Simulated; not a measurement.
**Monolayer NiTe2: what a tunnelling microscope would see**

The task: relax monolayer NiTe2 and compute the vacuum tail of its states by energy, as an STM tip samples it.

The COD entry's cell or inner coordinates are ideal or old and differ from later refinements, so a difference from it is no clean test against experiment.

Program: an electronic-structure code. Level of theory: DFT PBE+D3(BJ), scalar-relativistic, plane waves, PAW. These are calculated values, not measurements.

### Step 1. Starting point

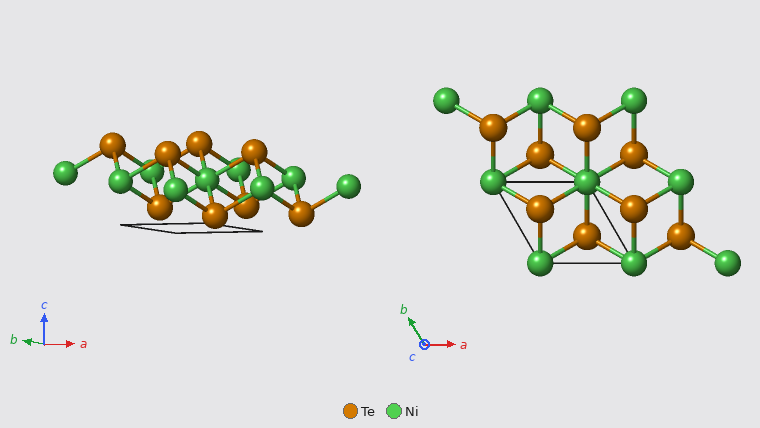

Start, viewed from the side (left, normal up) and from above (right); tellurium orange, nickel green; 2×2 surface cells, with atoms on the cell's edges repeated; the outline under the slab is one cell, and the vacuum is left out.

Structure file:

```
Te Ni
1.0
     3.86100    0.00000    0.00000
    -1.93050    3.34372    0.00000
     0.00000    0.00000   20.64850
Te Ni
2 1
Direct
  0.66667 0.33333 0.43587
  0.33333 0.66667 0.56413
  0.00000 0.00000 0.50000
```

Free-standing sheet.

### Step 2. Relaxing the sheet and its cell in the plane

The input, input.yaml:

```yaml
crystal:
  lattice:
    - [3.86099823, 0.0, 0.0]
    - [-1.93049912, 3.34372255, 0.0]
    - [0.0, 0.0, 20.648500088]
  atoms:
    - { symbol: Te, position: [0.66666667, 0.33333333, 0.4358670103] }
    - { symbol: Ni, position: [0.0, 0.0, 0.5], spin: 2.0 }
    - { symbol: Te, position: [0.33333333, 0.66666667, 0.5641329897] }
basis:
  ecutwfc: 420.0
  fft_grid_basis: typed
kpoints:
  mp_grid: { grid: [12, 12, 1] }
hamiltonian:
  xc: pbe
  dispersion: d3bj
  pseudopotentials: { kind: paw }
scf:
  occupations: { method: gaussian, width: 0.05 }
output:
  forces: true
  eigenvalues: true
  populations: true
  stress: true
efield:
  axis: 3
  dipole_correction: true
  ramp_width: 0.04
magnetization:
  spin_polarized: true
relax:
  adjacent_minimum: "off"
  f_tol: 0.02
  max_steps: 60
  cell: { fix: [c, alpha, beta], stress_tol: 0.05 }
```

Run with:

```sh
> dft run input.yaml --threads 1 --pin off --max-ram 2211MiB --backend cpu --events-out ev --progress --plain --runs-dir out
```

The log of the run, cut to the lines that bear on the results:

```text
Warning: RAYON_NUM_THREADS=1 ignored (pool sized by the plan → 1); use --threads N
[...]
Pseudopotentials: kind: paw
Pseudopotential: Te, paw, valence charge 16, recommended cutoff 420 eV (normal), Te.paw
Pseudopotential: Ni, paw, valence charge 18, recommended cutoff 420 eV (normal), Ni.paw
Functional definition: PBE
[...]
Crystal: 3 atoms, lattice volume = 266.574 Å³
Basis set: ecut = 420 eV, 5253 PW (Γ), exchange–correlation on 54×54×288 points (8 copies of the dense FFT grid, shifted against one another)
Bands: 32, of which v1, the nominal top of the filled ones, is band 25 counted from 1 (24 counted from 0)
Symmetry: 6 space group operations
k-points: 19 of 144 (time reversal used)
[...]
Starting moments: Σ|m| = 2 μB on 1 of 3 sites
[...]
SCF iter   1: F=—  HF=-19798.207997 eV  |F-HF|=—  |Δ(HF+E_count)|=         —  Δρ=3.28e-2 (↑2.26e-2 ↓3.28e-2)  dr2=1.25e0  dr2_m=1.72e0  M=0.554 μB ∫|m|=1.363 μB  β_m=0.41  ethr=2.39e-3  p=0.000 e·Å  D=4.28e-14 V/Å  ΔV_dip=-0.00 eV  dr2_dipole=3.43e-11  V_vac-E_F(+/−)=5.34/5.34 eV  [...]
spin=Collinear: LDOS preconditioning applied to the charge; magnetization (m = ρ↑ − ρ↓) channel mixes plain (no charge-response kernel on spin).
[...]
WARN: the starting moments were not kept: the SCF closed with an absolute magnetisation of 6.2e-6 μB, where they sum to 2 μB in size (1 site). That is at most 0.1 of that sum. Measured as dr2_m measures the in/out step, that magnetisation stands 3.1e-11 eV from none, at or under the [...]
Free energy (F): -19801.032617 eV
[...]
E sigma→0 (E₀):  -19801.030886 eV
Entropy (-TS):   -0.003461 eV (-1.154 meV/atom)
Fermi energy:    0.286914 eV
Dipole field:    D = -0.000000 V/Å  (p = -0.000000 e·Å, saw-weighted, corrected)
Work function:   Φ+ = 4.4705 eV   Φ− = 4.4705 eV
Levels:          The Fermi level and band energies are counted from a zero that moves with the ramp; work functions are not
[...]
--- Forces (eV/Å), atoms counted from 1 ---
  atom   1  Te     0.00000000     0.00000000    -0.01068981
  atom   2  Ni     0.00000000     0.00000000    -0.00000098
  atom   3  Te    -0.00000000    -0.00000000     0.01069079
[...]
--- Stress (GPa, compression-positive) ---
       -0.034885       0.000000      -0.000000
        0.000000      -0.034885       0.000000
       -0.000000       0.000000       0.016181
  P = ⅓ Tr σ = -0.0179 GPa (-0.179 kbar)
--- Band table (eV; the first three rows and the last of 38) ---
[...]
--- Relaxed structure (4 steps of the walk, 4 accepted, 1 SCFs on fresh bases) ---
  F+E_penalty+E_count = -19801.03261706 eV   max|allowed force component| = 1.069e-2 eV/Å   (the final SCF, on the basis selected at the relaxed cell)
  cell:  # Å, volume = 241.6842 Å³
    - [3.6763309169394285, 2.748681234386081e-9, -5.681686279791724e-85]
    - [-1.8381654608501417, 3.1837959654133434, 1.1363372560122126e-84]
    - [-3.0385483968562396e-84, 5.262920195857295e-84, 20.648500088]
  atoms:
    - { symbol: Te, position: [0.6666666666666666, 0.3333333333333334, 0.43081022353837534] }
    - { symbol: Ni, position: [2.2933914988351984e-33, 1.1440241452812599e-24, 0.5000000033373111] }
    - { symbol: Te, position: [0.3333333333333333, 0.6666666666666667, 0.5691897731243138] }
--- Löwdin populations: 3 sites ---
  site symbol       q [e]    m [muB]
     0     Te     16.0754     0.0000
     1     Ni     17.5443    -0.0000
     2     Te     16.0754     0.0000
  spilling = 0.006096 (of n_electrons = 50.000000)
```

Wall time 7 min (1 thread of Arm Neoverse N1, shared host); peak memory 0.62 GiB.

Step by step:

```
step  E - E(step 1) (eV/cell)  largest force component (eV/Å)
   1                   0.0000                          0.1436
   2                  -0.0486                          0.1277
   3                  -0.0536                          0.1471
   4                  -0.0572                          0.0107
   5                  -0.0556                          0.0107
```

Step 1 is the start. Step 5 repeats the geometry before it on a plane-wave basis chosen anew for that cell, so its energy need not be comparable with the rows above.

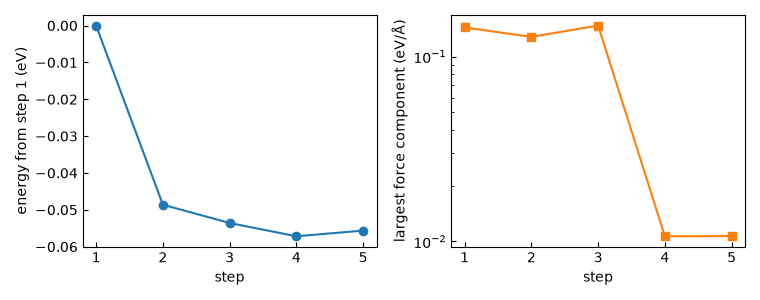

Energy and largest force along the relaxation.

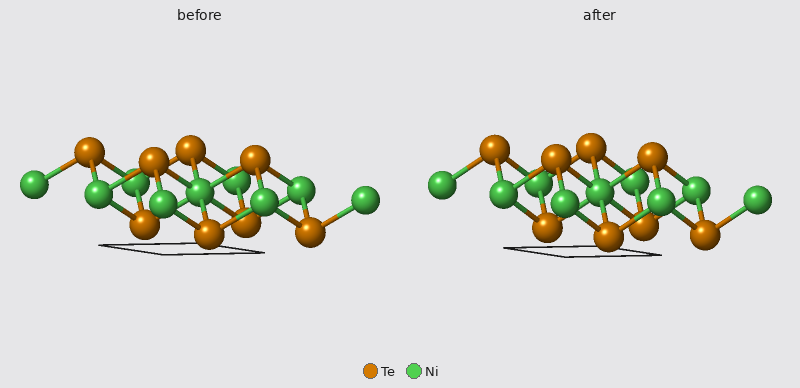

Before and after, at one scale.

|  | before | after | change |
| --- | --- | --- | --- |
| a (Å) | 3.861 | 3.676 | -4.8 % |
| b (Å) | 3.861 | 3.676 | -4.8 % |
| γ (°) | 120.00 | 120.00 | -0.0 % |
| thickness between outer atoms (Å) | 2.649 | 2.857 | +7.9 % |

The cell repeats along c, and a dipole correction in the vacuum removes the field between the copies.

Read from this run: work function 4.47 eV.

### Step 3. The cell for the images

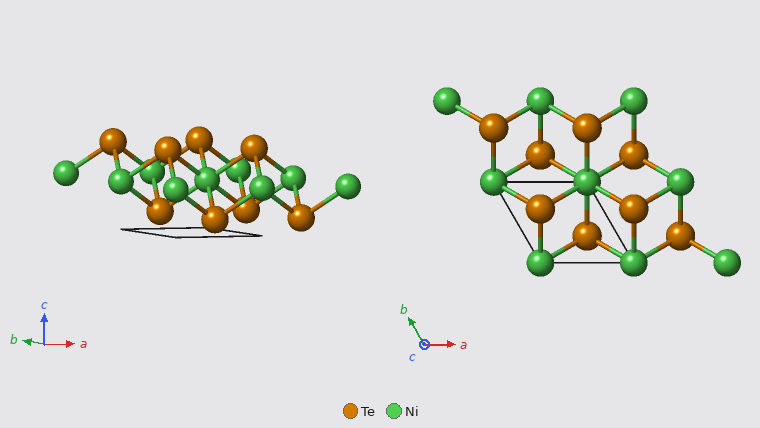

Clean surface before relaxation, seen from the side (left, normal up) and from above (right); tellurium orange, nickel green. 2×2 surface cells are drawn, with atoms on the cell's edges repeated; the outline under the slab is one cell, and the vacuum is left out.

### Step 4. Relaxing the atoms

The input, input.yaml:

```yaml
crystal:
  lattice:
    - [3.6763309169, 2.7e-09, 0.0]
    - [-1.8381654609, 3.1837959654, 0.0]
    - [0.0, 0.0, 20.8573301418]
  atoms:
    - { symbol: Te, position: [0.6666666667, 0.3333333333, 0.4315029747] }
    - { symbol: Ni, position: [0.0, 0.0, 0.500000005] }
    - { symbol: Te, position: [0.3333333333, 0.6666666667, 0.5684970253] }
basis:
  ecutwfc: 420.0
  fft_grid_basis: typed
kpoints:
  mp_grid: { grid: [9, 9, 1] }
hamiltonian:
  xc: pbe
  dispersion: d3bj
  pseudopotentials: { kind: paw }
scf:
  occupations: { method: gaussian, width: 0.05 }
output:
  forces: true
  eigenvalues: true
efield:
  axis: 3
  dipole_correction: true
  ramp_width: 0.04
relax:
  adjacent_minimum: "off"
  f_tol: 0.04
  max_steps: 40
```

Run with:

```sh
> dft run input.yaml --threads 1 --pin off --max-ram 2211MiB --backend cpu --events-out ev --progress --plain --runs-dir out
```

The log of the run, cut to the lines that bear on the results:

```text
Warning: RAYON_NUM_THREADS=1 ignored (pool sized by the plan → 1); use --threads N
[...]
[... 4 set-up lines as earlier in the session ...]
[...]
Crystal: 3 atoms, lattice volume = 244.129 Å³
Basis set: ecut = 420 eV, 4737 PW (Γ), exchange–correlation on 50×50×288 points (8 copies of the dense FFT grid, shifted against one another)
Bands: 30, of which v1, the nominal top of the filled ones, is band 25 counted from 1 (24 counted from 0)
[... 1 set-up line as earlier in the session ...]
k-points: 12 of 81 (time reversal used)
[...]
E sigma→0 (E₀):  -19801.041880 eV
Entropy (-TS):   -0.002714 eV (-0.905 meV/atom)
Fermi energy:    0.208887 eV
Dipole field:    D = 0.000000 V/Å  (p = 0.000000 e·Å, saw-weighted, corrected)
Work function:   Φ+ = 4.4900 eV   Φ− = 4.4900 eV
Levels:          The Fermi level and band energies are counted from a zero that moves with the ramp; work functions are not
[...]
--- Forces (eV/Å), atoms counted from 1 ---
  atom   1  Te     0.00000000    -0.00000000     0.00110415
  atom   2  Ni    -0.00000000     0.00000000     0.00000821
  atom   3  Te    -0.00000000    -0.00000000    -0.00111237
[...]
--- Band table (eV; the first three rows and the last of 12) ---
[...]
--- Relaxed structure (3 steps of the walk, 3 accepted, 0 SCFs on fresh bases) ---
  F+E_penalty+E_count = -19801.04323676 eV   max|allowed force component| = 1.112e-3 eV/Å
  atoms:
    - { symbol: Te, position: [0.6666666666666666, 0.33333333333333326, 0.43220303727521275] }
    - { symbol: Ni, position: [5.9658500256851834e-24, -4.6155931616402594e-33, 0.49999997658555106] }
    - { symbol: Te, position: [0.33333333333333337, 0.6666666666666665, 0.5677969911392361] }
```

Wall time 50 s (1 thread of Arm Neoverse N1, shared host); peak memory 0.43 GiB.

Relaxation path:

| step | E - E(step 1) (eV/cell) | largest force component (eV/Å) |
| --- | --- | --- |
| 1 | 0.0000 | 0.1355 |
| 2 | -0.0008 | 0.1113 |
| 3 | -0.0020 | 0.0011 |

Step 1 is the start.

Read from this run: work function 4.49 eV.

(Part 1 of 2 ends here.)
